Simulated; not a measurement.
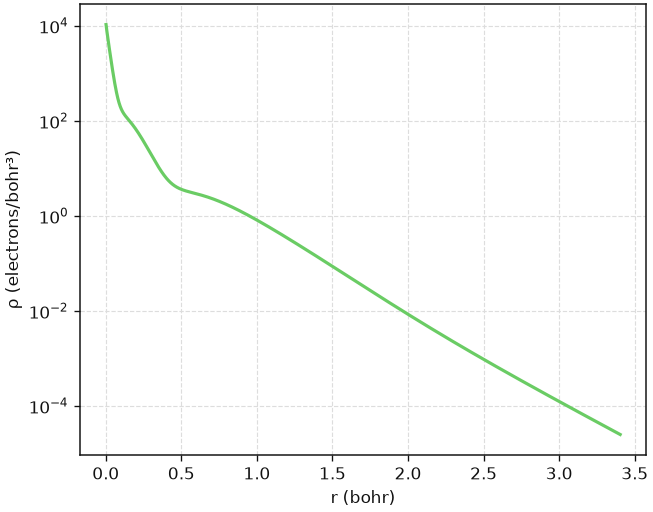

Mn⁴⁺ (Z = 25, 21 electrons) in the configuration [Ar] 3d3. All numbers are computed, not measured: scalar-relativistic Kohn-Sham, TASK exchange with Perdew-Wang LDA correlation, spin-unpolarised, spherical densities, finite nucleus (the in-house radial solver).

The plot shows the electron density ρ(r) on a logarithmic scale.

> Describe it and give its main numbers.

The density falls from 11000 electrons/bohr³ at the inner end (r = 0.0020 bohr) to 0.001 at r = 2.49 bohr, a common measure of the size of an atom or ion. The steps in the slope mark the shells; the radial density has its minima at 0.093 and 0.47 bohr.

Timing: the run behind this took 0.08 s of wall time on one thread (processor not recorded).
